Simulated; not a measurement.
# OsPdC5: a trial structure relaxed, part 2 of 3

The task: take a trial cell of OsPdC5 to zero force and stress.

DFT PBE, scalar-relativistic, plane waves, PAW. The steps go on from the part before.

## Step 3: A loose first relaxation

input.yaml reads:

```yaml
crystal:
  lattice:
    - [3.62484951, 0.0, 0.0]
    - [0.0, 3.62484951, 0.0]
    - [0.0, 0.0, 6.5408624]
  atoms:
    - { symbol: Pd, position: [0.0, 0.0, 0.0] }
    - { symbol: Os, position: [0.5, 0.5, 0.5] }
    - { symbol: C, position: [0.5, 0.5, 0.0] }
    - { symbol: C, position: [0.0, 0.5, 0.27909499] }
    - { symbol: C, position: [0.5, 0.0, 0.27909499] }
    - { symbol: C, position: [0.0, 0.5, 0.72090501] }
    - { symbol: C, position: [0.5, 0.0, 0.72090501] }
basis:
  ecutwfc: 420
kpoints:
  mp_grid: { grid: [6, 6, 4] }
hamiltonian:
  xc: pbe
scf:
  occupations: { method: gaussian, width: 0.1 }
  lower_state_search: "off"
output:
  forces: true
  stress: true
  eigenvalues: true
relax:
  adjacent_minimum: "off"
  f_tol: 0.04
  max_steps: 70
  cell: { stress_tol: 0.4 }
```

Run with:

```
dft run input.yaml --threads 1 --pin off --max-ram 2560MiB --backend cpu --events-out ev --progress --plain --runs-dir out
```

Output:

```text
Warning: RAYON_NUM_THREADS=1 ignored (pool sized by the plan → 1); use --threads N
Engine: dft, x86_64-unknown-linux-gnu
Pseudopotentials: kind: paw
Pseudopotential: Pd, paw, valence charge 18, recommended cutoff 420 eV (normal), Pd.paw
Pseudopotential: Os, paw, valence charge 16, recommended cutoff 420 eV (normal), Os.paw
Pseudopotential: C, paw, valence charge 4, recommended cutoff 420 eV (normal), C.paw
Functional definition: PBE
  parameter kappa = 0.804
  parameter beta = 0.06672455060314922
  exchange = pbe_x(kappa = kappa, mu = beta*pi^2/3)
  correlation = pbe_c(beta = beta)
Crystal: 7 atoms, lattice volume = 85.944 Å³
Basis set: ecut = 420 eV, 1677 PW (Γ), exchange–correlation on 50×50×90 points (8 copies of the dense FFT grid, shifted against one another)
Bands: 34, of which v1, the nominal top of the filled ones, is band 27 counted from 1 (26 counted from 0)
Symmetry: 16 space group operations
Space group: P4/mmm (ITA 123), of the structure as read, at distance tolerance 4.4e-5 Å
k-points: 30 of 144
Non-local potential: Pd, projectors of the file, l = 0: 2, l = 1: 2, l = 2: 2, l = 3: 1
Non-local potential: Os, projectors of the file, l = 0: 3, l = 1: 2, l = 2: 2, l = 3: 1
Non-local potential: C, projectors of the file, l = 0: 2, l = 1: 2, l = 2: 1
PAW form: soft (Blöchl's): semilocal exchange-correlation on the pseudo side does not see the compensation charge
PAW one-centre angular grid: Pd, 590 points (default); XC on 64 Gauss nodes
PAW one-centre angular grid: Os, 590 points (default); XC on 64 Gauss nodes
PAW one-centre angular grid: C, 110 points (default); XC on 64 Gauss nodes
Initial density: superposition of atomic densities (neutral atoms: chi_scale 0, normalization atom), corrected by the library's trained network
Initial wavefunctions: pseudopotential atomic-orbital guess
Functional: x = pbe(κ = 0.804, μ = 0.2195149727645171), c = pbe(β = 0.06672455060314922)
SCF iter   1: F=—  HF=-19590.927642 eV  |F-HF|=—  |Δ(HF+E_count)|=         —  Δρ=1.03e-2  dr2=1.15e-1  ethr=1.77e-3  ⟨swp⟩=5.0  Hψ=3673  notcnv=0
preconditioner: auto → Kerker (q_TF=auto, 2.525 Å⁻¹)  [metal: Δε(μ)=0.007 eV  Ē_g=6.064 eV  σ=0.100 eV  W_gap=0.04  n_scr=20 (ndim 8)  ℏωp=24.7 eV  f_vac=0.009  D(μ)=6.83/eV (n_scr^D=74)]
SCF iter   2: F=—  HF=-19590.923060 eV  |F-HF|=—  |Δ(HF+E_count)|=   4.58e-3  Δρ=5.22e-3  dr2=2.61e-2  ethr=2.13e-4  ⟨swp⟩=1.0  Hψ=1260  notcnv=0
SCF iter   3: F=—  HF=-19590.922003 eV  |F-HF|=—  |Δ(HF+E_count)|=   1.06e-3  Δρ=7.71e-4  dr2=8.64e-4  ethr=4.84e-5  ⟨swp⟩=1.7  Hψ=1026  notcnv=0
SCF iter   4: F=—  HF=-19590.922023 eV  |F-HF|=—  |Δ(HF+E_count)|=   1.97e-5  Δρ=1.75e-4  dr2=4.36e-5  ethr=1.60e-6  ⟨swp⟩=1.2  Hψ=990  notcnv=0
SCF iter   5: F=—  HF=-19590.922011 eV  |F-HF|=—  |Δ(HF+E_count)|=   1.18e-5  Δρ=6.12e-5  dr2=7.88e-6  ethr=8.08e-8  ⟨swp⟩=2.3  Hψ=1539  notcnv=0
SCF iter   6: F=—  HF=-19590.922010 eV  |F-HF|=—  |Δ(HF+E_count)|=   4.67e-7  Δρ=1.85e-5  dr2=6.32e-7  ethr=1.46e-8  ⟨swp⟩=1.5  Hψ=1176  notcnv=0
SCF iter   7: F=—  HF=-19590.922010 eV  |F-HF|=—  |Δ(HF+E_count)|=   2.16e-8  Δρ=8.11e-6  dr2=1.04e-7  ethr=1.85e-10  ⟨swp⟩=7.3  Hψ=3769  notcnv=0
SCF iter   8: F=-19590.922010 eV  HF=-19590.922010 eV  |F-HF|=5.81e-9  |Δ(HF+E_count)|=   3.35e-8  Δρ=2.43e-6  dr2=5.42e-9  ethr=1.85e-10  ⟨swp⟩=4.0  Hψ=3156  notcnv=0
SCF 1 converged in 8 iterations: F = -19590.922010 eV  dr2 = 5.42e-9
relax step   1: F+E_penalty+E_count = -19590.92201034 eV  Δ(F+E_penalty+E_count) = +0.000e0 eV  max|allowed force component| = 1.137e0 eV/Å  Δτ_max = 0.0000 Å  P = -32.191 GPa  Ω = 85.944 Å³  (8 SCF iters, dr2 threshold 1.00e-7 eV, accepted)
Crystal: 7 atoms, lattice volume = 76.108 Å³
Basis set: ecut = 420 eV, 1497 PW (Γ), exchange–correlation on 50×50×90 points (8 copies of the dense FFT grid, shifted against one another)
Initial density: handed on by an earlier stage of this run
Initial wavefunctions: those handed on with the density
SCF iter   1: F=—  HF=-19593.016483 eV  |F-HF|=—  |Δ(HF+E_count)|=         —  Δρ=3.99e-2  dr2=2.65e0  ethr=3.10e-3  ⟨swp⟩=7.8  Hψ=3806  notcnv=0
preconditioner: auto → Kerker (q_TF=auto, 2.577 Å⁻¹)  [metal: Δε(μ)=0.028 eV  Ē_g=6.659 eV  σ=0.100 eV  W_gap=0.15  n_scr=20 (ndim 8)  ℏωp=26.2 eV  f_vac=0.000  D(μ)=5.42/eV (n_scr^D=54)]
SCF iter   2: F=—  HF=-19592.846919 eV  |F-HF|=—  |Δ(HF+E_count)|=   1.70e-1  Δρ=1.88e-2  dr2=7.54e-1  ethr=3.10e-3  ⟨swp⟩=1.5  Hψ=1280  notcnv=0  defer=1
SCF iter   3: F=—  HF=-19592.775036 eV  |F-HF|=—  |Δ(HF+E_count)|=   7.19e-2  Δρ=4.37e-3  dr2=5.65e-2  ethr=1.40e-3  ⟨swp⟩=1.7  Hψ=1027  notcnv=0  defer=25
SCF iter   4: F=—  HF=-19592.769080 eV  |F-HF|=—  |Δ(HF+E_count)|=   5.96e-3  Δρ=9.95e-4  dr2=6.98e-4  ethr=1.05e-4  ⟨swp⟩=1.3  Hψ=1214  notcnv=0  defer=42
SCF iter   5: F=—  HF=-19592.768997 eV  |F-HF|=—  |Δ(HF+E_count)|=   8.27e-5  Δρ=2.64e-4  dr2=7.50e-5  ethr=1.29e-6  ⟨swp⟩=2.3  Hψ=1651  notcnv=0  defer=42
SCF iter   6: F=—  HF=-19592.768995 eV  |F-HF|=—  |Δ(HF+E_count)|=   2.25e-6  Δρ=8.09e-5  dr2=5.30e-6  ethr=1.39e-7  ⟨swp⟩=2.3  Hψ=1412  notcnv=0  defer=42
SCF iter   7: F=-19592.768995 eV  HF=-19592.768995 eV  |F-HF|=7.59e-8  |Δ(HF+E_count)|=   5.70e-8  Δρ=2.03e-5  dr2=6.40e-7  ethr=1.30e-9  ⟨swp⟩=8.5  Hψ=4189  notcnv=0
the search or the solves at the SCF's close seem to have found levels that the self-consistency loop had missed (the run counts 1). By its estimate they hold under 1e-12 electrons; where the run keeps them, the occupations were computed again with them
SCF 2 converged in 7 iterations: F = -19592.768995 eV  dr2 = 6.40e-7
relax step   2: F+E_penalty+E_count = -19592.76899522 eV  Δ(F+E_penalty+E_count) = -1.847e0 eV  max|allowed force component| = 5.470e-1 eV/Å  Δτ_max = 0.0393 Å  P = -19.586 GPa  Ω = 76.108 Å³  energy of the carried Pulay correction = +1.642e-2 eV  (7 SCF iters, dr2 threshold 7.00e-7 eV, accepted)
Crystal: 7 atoms, lattice volume = 68.791 Å³
Basis set: ecut = 420 eV, 1359 PW (Γ), exchange–correlation on 50×50×90 points (8 copies of the dense FFT grid, shifted against one another)
SCF iter   1: F=—  HF=-19593.570910 eV  |F-HF|=—  |Δ(HF+E_count)|=         —  Δρ=3.68e-2  dr2=2.04e0  ethr=3.10e-3  ⟨swp⟩=8.0  Hψ=3888  notcnv=0
preconditioner: auto → Kerker (q_TF=auto, 2.620 Å⁻¹)  [metal: Δε(μ)=0.026 eV  Ē_g=7.266 eV  σ=0.100 eV  W_gap=0.14  n_scr=20 (ndim 8)  ℏωp=27.6 eV  f_vac=0.000  D(μ)=4.85/eV (n_scr^D=46)]
SCF iter   2: F=—  HF=-19593.429660 eV  |F-HF|=—  |Δ(HF+E_count)|=   1.41e-1  Δρ=1.73e-2  dr2=5.76e-1  ethr=3.10e-3  ⟨swp⟩=1.4  Hψ=1276  notcnv=0  defer=3
SCF iter   3: F=—  HF=-19593.369228 eV  |F-HF|=—  |Δ(HF+E_count)|=   6.04e-2  Δρ=3.98e-3  dr2=4.13e-2  ethr=1.07e-3  ⟨swp⟩=2.0  Hψ=1144  notcnv=0  defer=39
SCF iter   4: F=—  HF=-19593.364405 eV  |F-HF|=—  |Δ(HF+E_count)|=   4.82e-3  Δρ=9.28e-4  dr2=6.28e-4  ethr=7.65e-5  ⟨swp⟩=1.4  Hψ=1220  notcnv=0  defer=45
SCF iter   5: F=—  HF=-19593.364300 eV  |F-HF|=—  |Δ(HF+E_count)|=   1.05e-4  Δρ=2.61e-4  dr2=6.16e-5  ethr=1.16e-6  ⟨swp⟩=2.3  Hψ=1580  notcnv=0  defer=43
SCF iter   6: F=—  HF=-19593.364295 eV  |F-HF|=—  |Δ(HF+E_count)|=   5.12e-6  Δρ=7.22e-5  dr2=4.34e-6  ethr=1.14e-7  ⟨swp⟩=2.3  Hψ=1486  notcnv=0  defer=43
SCF iter   7: F=-19593.364294 eV  HF=-19593.364294 eV  |F-HF|=5.30e-8  |Δ(HF+E_count)|=   1.34e-7  Δρ=2.08e-5  dr2=6.15e-7  ethr=1.30e-9  ⟨swp⟩=8.1  Hψ=4163  notcnv=0
SCF 3 converged in 7 iterations: F = -19593.364294 eV  dr2 = 6.15e-7
relax step   3: F+E_penalty+E_count = -19593.36429440 eV  Δ(F+E_penalty+E_count) = -5.953e-1 eV  max|allowed force component| = 3.410e-1 eV/Å  Δτ_max = 0.0197 Å  P = -0.303 GPa  Ω = 68.791 Å³  energy of the carried Pulay correction = +3.000e-2 eV  (7 SCF iters, dr2 threshold 7.00e-7 eV, accepted)
[... from here on, the SCF cycles and remarks between the steps are left out ...]
relax step   4: F+E_penalty+E_count = -19593.49191619 eV  Δ(F+E_penalty+E_count) = -1.276e-1 eV  max|allowed force component| = 2.647e-1 eV/Å  Δτ_max = 0.0373 Å  P = +2.346 GPa  Ω = 67.519 Å³  energy of the carried Pulay correction = +3.249e-2 eV  (7 SCF iters, dr2 threshold 7.00e-7 eV, accepted)
relax step   5: F+E_penalty+E_count = -19593.59225983 eV  Δ(F+E_penalty+E_count) = -1.003e-1 eV  max|allowed force component| = 1.511e-1 eV/Å  Δτ_max = 0.0484 Å  P = +1.348 GPa  Ω = 67.297 Å³  energy of the carried Pulay correction = +3.293e-2 eV  (7 SCF iters, dr2 threshold 7.00e-7 eV, accepted)
relax step   6: F+E_penalty+E_count = -19593.65516163 eV  Δ(F+E_penalty+E_count) = -6.290e-2 eV  max|allowed force component| = 3.397e-1 eV/Å  Δτ_max = 0.0180 Å  P = -1.152 GPa  Ω = 67.874 Å³  energy of the carried Pulay correction = +3.179e-2 eV  (7 SCF iters, dr2 threshold 7.00e-7 eV, accepted)
relax step   7: F+E_penalty+E_count = -19593.92741688 eV  Δ(F+E_penalty+E_count) = -2.723e-1 eV  max|allowed force component| = 8.007e-1 eV/Å  Δτ_max = 0.0582 Å  P = -2.587 GPa  Ω = 67.802 Å³  energy of the carried Pulay correction = +3.193e-2 eV  (8 SCF iters, dr2 threshold 7.00e-7 eV, accepted)
relax step   8: F+E_penalty+E_count = -19594.92782266 eV  Δ(F+E_penalty+E_count) = -1.000e0 eV  max|allowed force component| = 1.592e0 eV/Å  Δτ_max = 0.0522 Å  P = -2.134 GPa  Ω = 66.227 Å³  energy of the carried Pulay correction = +3.507e-2 eV  (7 SCF iters, dr2 threshold 7.00e-7 eV, accepted)
relax step   9: F+E_penalty+E_count = -19596.16651358 eV  Δ(F+E_penalty+E_count) = -1.239e0 eV  max|allowed force component| = 2.353e0 eV/Å  Δτ_max = 0.0483 Å  P = +7.828 GPa  Ω = 63.885 Å³  energy of the carried Pulay correction = +3.985e-2 eV  (7 SCF iters, dr2 threshold 7.00e-7 eV, accepted)
relax step  10: F+E_penalty+E_count = -19596.76784027 eV  Δ(F+E_penalty+E_count) = -6.013e-1 eV  max|allowed force component| = 1.515e0 eV/Å  Δτ_max = 0.1367 Å  P = +30.563 GPa  Ω = 63.459 Å³  energy of the carried Pulay correction = +4.073e-2 eV  (7 SCF iters, dr2 threshold 7.00e-7 eV, accepted)
relax step  11: F+E_penalty+E_count = -19597.43098549 eV  Δ(F+E_penalty+E_count) = -6.631e-1 eV  max|allowed force component| = 6.305e-1 eV/Å  Δτ_max = 0.0485 Å  P = -3.643 GPa  Ω = 71.154 Å³  energy of the carried Pulay correction = +2.547e-2 eV  (8 SCF iters, dr2 threshold 7.00e-7 eV, accepted)
relax step  12: F+E_penalty+E_count = -19597.46882467 eV  Δ(F+E_penalty+E_count) = -3.784e-2 eV  max|allowed force component| = 4.404e-2 eV/Å  Δτ_max = 0.0053 Å  P = +0.458 GPa  Ω = 70.635 Å³  energy of the carried Pulay correction = +2.646e-2 eV  (6 SCF iters, dr2 threshold 7.00e-7 eV, accepted)
relax step  13: F+E_penalty+E_count = -19597.44850115 eV  Δ(F+E_penalty+E_count) = +2.032e-2 eV  max|allowed force component| = 8.749e-1 eV/Å  Δτ_max = 0.0334 Å  P = +2.232 GPa  Ω = 70.825 Å³  energy of the carried Pulay correction = +2.610e-2 eV  (6 SCF iters, dr2 threshold 7.00e-7 eV, rejected (line search))
relax step  14: F+E_penalty+E_count = -19597.47311214 eV  Δ(F+E_penalty+E_count) = -4.287e-3 eV  max|allowed force component| = 2.782e-2 eV/Å  Δτ_max = 0.0075 Å  P = -0.038 GPa  Ω = 70.778 Å³  energy of the carried Pulay correction = +2.618e-2 eV  (8 SCF iters, accepted)
relax step  15: F+E_penalty+E_count = -19597.63442425 eV  Δ(F+E_penalty+E_count) = -1.613e-1 eV  max|allowed force component| = 5.798e-2 eV/Å  Δτ_max = 0.0000 Å  P = +2.470 GPa  Ω = 70.778 Å³  stress off target by 4.08e0 GPa  SCF on the basis re-selected at this cell (its energy is not comparable with the rows above)  (7 SCF iters)
relax step  16: F+E_penalty+E_count = -19597.65641400 eV  Δ(F+E_penalty+E_count) = -2.199e-2 eV  max|allowed force component| = 2.219e-2 eV/Å  Δτ_max = 0.0039 Å  P = +0.807 GPa  Ω = 72.039 Å³  energy of the carried Pulay correction = -3.067e-3 eV  (6 SCF iters, dr2 threshold 7.00e-7 eV, accepted)
relax step  17: F+E_penalty+E_count = -19597.65712768 eV  Δ(F+E_penalty+E_count) = -7.137e-4 eV  max|allowed force component| = 2.284e-4 eV/Å  Δτ_max = 0.0003 Å  P = -0.097 GPa  Ω = 72.567 Å³  energy of the carried Pulay correction = -4.326e-3 eV  (6 SCF iters, dr2 threshold 7.00e-7 eV, accepted)
iter 1 solved again at ethr=6.32e-8 eV; its pass at ethr=3.10e-3 eV (dr2=3.41e-5 eV) is discarded
SCF iter   1: F=—  HF=-19597.661976 eV  |F-HF|=—  |Δ(HF+E_count)|=         —  Δρ=2.49e-4  dr2=3.54e-6  ethr=6.32e-8  ⟨swp⟩=3.9  Hψ=6700  notcnv=0
preconditioner: auto → Kerker (q_TF=auto, 2.597 Å⁻¹)  [metal: Δε(μ)=0.024 eV  Ē_g=7.871 eV  σ=0.100 eV  W_gap=0.14  n_scr=18 (ndim 8)  ℏωp=26.9 eV  f_vac=0.000  D(μ)=6.68/eV (n_scr^D=80)]
SCF iter   2: F=—  HF=-19597.662195 eV  |F-HF|=—  |Δ(HF+E_count)|=   2.20e-4  Δρ=1.29e-4  dr2=8.99e-7  ethr=6.56e-9  ⟨swp⟩=2.7  Hψ=1665  notcnv=0
SCF iter   3: F=—  HF=-19597.662234 eV  |F-HF|=—  |Δ(HF+E_count)|=   3.82e-5  Δρ=6.35e-6  dr2=1.38e-8  ethr=1.66e-9  ⟨swp⟩=2.0  Hψ=1583  notcnv=0
iter 4 did not close the SCF: its close was put off for the readings that it lacked (scf_convergence_deferred on its scf_iter line)
SCF iter   4: F=-19597.662234 eV  HF=-19597.662234 eV  |F-HF|=1.78e-10  |Δ(HF+E_count)|=   1.82e-8  Δρ=1.77e-6  dr2=2.82e-9  ethr=2.55e-11  ⟨swp⟩=2.6  Hψ=1760  notcnv=0
iter 5 did not close the SCF: its close was put off for the readings that it lacked (scf_convergence_deferred on its scf_iter line)
SCF iter   5: F=-19597.662234 eV  HF=-19597.662234 eV  |F-HF|=9.46e-11  |Δ(HF+E_count)|=  7.20e-10  Δρ=7.09e-7  dr2=7.03e-10  ethr=5.23e-12  ⟨swp⟩=2.0  Hψ=1211  notcnv=0
SCF iter   6: F=-19597.662234 eV  HF=-19597.662234 eV  |F-HF|=5.46e-11  |Δ(HF+E_count)|=  8.37e-11  Δρ=3.18e-7  dr2=1.13e-10  ethr=1.30e-12  ⟨swp⟩=2.0  Hψ=3099  notcnv=0
SCF 18 converged in 6 iterations: F = -19597.662234 eV  dr2 = 1.13e-10
relax step  18: F+E_penalty+E_count = -19597.66223358 eV  Δ(F+E_penalty+E_count) = -5.106e-3 eV  max|allowed force component| = 1.115e-3 eV/Å  Δτ_max = 0.0000 Å  P = -0.026 GPa  Ω = 72.567 Å³  stress off target by 1.40e-1 GPa  SCF on the basis re-selected at this cell (its energy is not comparable with the rows above)  (6 SCF iters)
basis re-selected at this cell: Δ(F+E_penalty+E_count) = -5.106e-3 eV, ΔP = +0.070 GPa vs the last step (what re-selecting the basis moved, of the pressure what is left beyond the Pulay correction that the steps carried, after the strain that the cell walked since its last selection, with what the two solves' SCF thresholds leave and, on support functions, any second-order correction that the steps lacked; it is no measure of the basis error at this ecutwfc). This SCF's stress stands 1.40e-1 GPa from its target on what of the cell is left free (relax.cell.stress_tol is 4.00e-1 GPa) and its largest allowed force component is 1.12e-3 eV/Å (relax.f_tol is 4.00e-2 eV/Å): within both
SCF converged after 6 iterations
Free energy (F): -19597.662234 eV
Harris-Foulkes:  -19597.662234 eV  (|F-HF|=5.46e-11)
Internal energy: -19597.628838 eV  (E = F + TS)
E sigma→0 (E₀):  -19597.645536 eV
Entropy (-TS):   -0.033395 eV (-4.771 meV/atom)
Fermi energy:    13.255953 eV
--- Per-component energies (eV) ---
  E_band       = -410.614316
  E_kinetic    = 1496.104567
  E_local      = -4005.577444  (includes V_loc(G=0)·N_el)
  E_nonlocal   = 356.130624
  E_hartree    = 1545.972226
  E_xc         = -667.146201
  E_vxc        = -781.978571  (∫ρ·V_xc dr)
  E_paw        = -13254.514728  (= ΣΔE_a)
  E_vpaw       = -567.238059  (= ΣTr[D̂ρ^β])
  E_aug_tail   = 0.000200  (compensation charges beyond the density's cutoff)
  E_ewald      = -5068.598082
  E_smearing   = -0.033395  (= −TS)
  E_closure    = 0.000000  (closes the sum)
  Σ components = -19597.662234   (vs F -19597.662234, Δ=0.00e0)
--- Forces (eV/Å), atoms counted from 1 ---
  atom   1  Pd     0.00000000     0.00000000     0.00000000
  atom   2  Os     0.00000000    -0.00000000     0.00000000
  atom   3  C     -0.00000000    -0.00000000     0.00000000
  atom   4  C      0.00000000     0.00000000     0.00111547
  atom   5  C      0.00000000     0.00000000     0.00111547
  atom   6  C      0.00000000     0.00000000    -0.00111547
  atom   7  C      0.00000000     0.00000000    -0.00111547
  max |Σ_I F_I| component: 6.71e-30 eV/Å
--- Stress (GPa, compression-positive) ---
        0.030306       0.000000       0.000000
        0.000000       0.030306       0.000000
        0.000000       0.000000      -0.139939
  P = ⅓ Tr σ = -0.0264 GPa (-0.264 kbar)
--- Band table (eV; the first three rows and the last of 30) ---
  k-point 0: bands = ["-73.8533", "-70.8551", "-36.5810", "-36.5810", "-36.5739", "-33.4147", "-33.2949", "-33.2949", "-3.1903", "-1.8057", "1.1409", "7.0046", "7.2270", "7.2270", "8.2710", "8.8464", "8.8724", "8.8724", "9.5238", "10.1634", "10.6065", "10.6065", "10.9643", "10.9643", "11.1320", "11.6929", "12.9155", "13.0735", "13.5882", "13.5882", "14.2026", "14.9644", "18.9314", "18.9314"]
  k-point 1: bands = ["-73.8533", "-70.8551", "-36.5809", "-36.5809", "-36.5748", "-33.4161", "-33.2944", "-33.2944", "-2.9699", "-1.7357", "1.3775", "5.9579", "6.9049", "7.1470", "7.1470", "8.1818", "8.1818", "9.4248", "10.3564", "10.3594", "10.3594", "10.9771", "11.3216", "11.4820", "11.5945", "12.0947", "12.0947", "12.9438", "14.1160", "14.6325", "14.6325", "16.2213", "17.4311", "17.4311"]
  k-point 2: bands = ["-73.8534", "-70.8551", "-36.5808", "-36.5808", "-36.5758", "-33.4175", "-33.2940", "-33.2940", "-2.7265", "-1.6623", "1.5884", "5.8087", "6.1993", "7.0875", "7.0875", "7.5702", "7.6890", "7.6890", "10.2839", "10.2839", "10.6921", "11.1282", "11.4957", "12.1765", "12.6754", "12.8963", "13.3773", "13.3773", "13.9495", "15.2966", "15.2966", "16.1375", "16.1375", "16.7579"]
  k-point 29: bands = ["-73.8533", "-70.8551", "-36.5817", "-36.5817", "-36.5757", "-33.4175", "-33.2981", "-33.2981", "-1.4032", "-1.4032", "2.8805", "4.2846", "4.2846", "4.6854", "6.2732", "6.5200", "6.6824", "10.1490", "10.1490", "10.7310", "11.1849", "11.2454", "11.6317", "11.9851", "11.9851", "12.0199", "13.7899", "13.9771", "13.9771", "15.6010", "15.6010", "16.1906", "16.4827", "19.2976"]
--- Relaxed structure (16 steps of the walk, 15 accepted, 2 SCFs on fresh bases) ---
  F+E_penalty+E_count = -19597.66223358 eV   max|allowed force component| = 1.115e-3 eV/Å   (the final SCF, on the basis selected at the relaxed cell)
  cell:  # Å, volume = 72.5674 Å³
    - [4.272074886703157, -3.954869434366157e-34, 0.0]
    - [-1.0282660529352009e-33, 4.272074886703157, 0.0]
    - [0.0, 0.0, 3.9761583425216203]
  atoms:
    - { symbol: Pd, position: [1.61487154103389e-33, 3.7209704843343234e-35, 9.945497454453447e-19] }
    - { symbol: Os, position: [0.5, 0.5, 0.5] }
    - { symbol: C, position: [0.5, 0.5, 9.945497454453447e-19] }
    - { symbol: C, position: [-7.104533445866058e-34, 0.5, 0.3313325977717139] }
    - { symbol: C, position: [0.5, -2.8996885527322445e-35, 0.3313325977717139] }
    - { symbol: C, position: [-2.098568054830146e-34, 0.5, 0.6686674022282864] }
    - { symbol: C, position: [0.5, -4.938810027314662e-35, 0.6686674022282864] }
```

It took 3 min on 1 thread of Intel Xeon at 2.50GHz (Skylake/Cascade Lake), shared host; peak memory 0.43 GiB.

The steps of the relaxation:

```csv
step,energy from step 1 (eV/cell),largest force component (eV/Å),pressure (GPa),volume (Å³)
1,0.0000,1.1374,-32.19,85.94
2,-1.8470,0.5470,-19.59,76.11
3,-2.4423,0.3410,-0.30,68.79
4,-2.5699,0.2647,2.35,67.52
5,-2.6703,0.1511,1.35,67.30
6,-2.7332,0.3397,-1.15,67.87
7,-3.0054,0.8007,-2.59,67.80
8,-4.0058,1.5918,-2.13,66.23
9,-5.2445,2.3526,7.83,63.89
10,-5.8458,1.5145,30.56,63.46
11,-6.5090,0.6305,-3.64,71.15
12,-6.5468,0.0440,0.46,70.64
13,-6.5265,0.8749,2.23,70.82
14,-6.5511,0.0278,-0.04,70.78
15,-6.7124,0.0580,2.47,70.78
16,-6.7344,0.0222,0.81,72.04
17,-6.7351,0.0002,-0.10,72.57
18,-6.7402,0.0011,-0.03,72.57
```

Step 1 is the start. Steps 15, 18 each repeat the geometry before them on a plane-wave basis chosen anew, so the energy can jump there without any move. Step 13 was tried and not accepted.

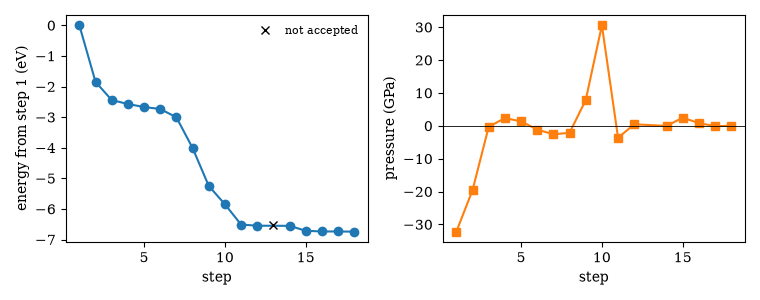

Energy and pressure along the relaxation.

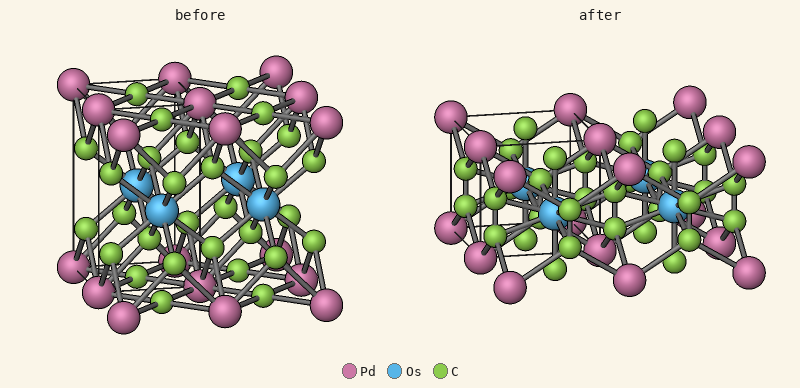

The structure before (left) and after (right) the relaxation, drawn at the same scale.

|  | before | after | change |
| --- | --- | --- | --- |
| a (Å) | 3.625 | 4.272 | +17.9 % |
| b (Å) | 3.625 | 4.272 | +17.9 % |
| c (Å) | 6.541 | 3.976 | -39.2 % |
| volume (Å³/atom) | 12.28 | 10.37 | -15.6 % |
| shortest distance (Å) | 2.318 | 1.341 | -42.1 % |
| space group (0.01 Å) | P4/mmm | P4/mmm | same |

The run keeps the 16 symmetry operations of the start, so it could not have lowered the symmetry.

(Continued in part 3 of 3.)
